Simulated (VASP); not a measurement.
# Bands of ScGa₃ along high-symmetry lines

ScGa₃ in the cubic space group Pm3̄m, a = 3.992 Å. The bands below were taken from an LDA calculation by VASP (7 × 7 × 7 k-points). Zero is the Fermi level.

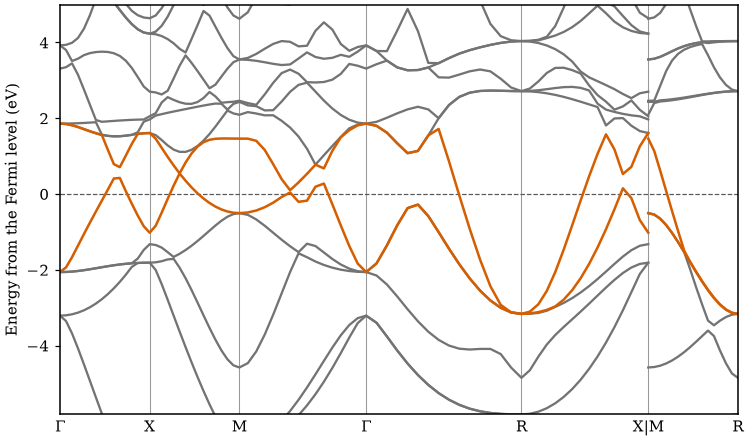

There is no gap: two bands pass through the Fermi level on the path. The lowest of them runs from −3.16 eV at R to 0.54 eV between X and M (about 33 % of the way from X). Another, higher up, runs from −3.16 eV at R to 1.86 eV at Γ.

Run time: 37 s on 4 MPI ranks of Intel Xeon Platinum 8488C (Sapphire Rapids), shared host (VASP, SCF and bands, LDA, ScGa3, 4 atoms, k-mesh 7×7×7, cutoff 400 eV).
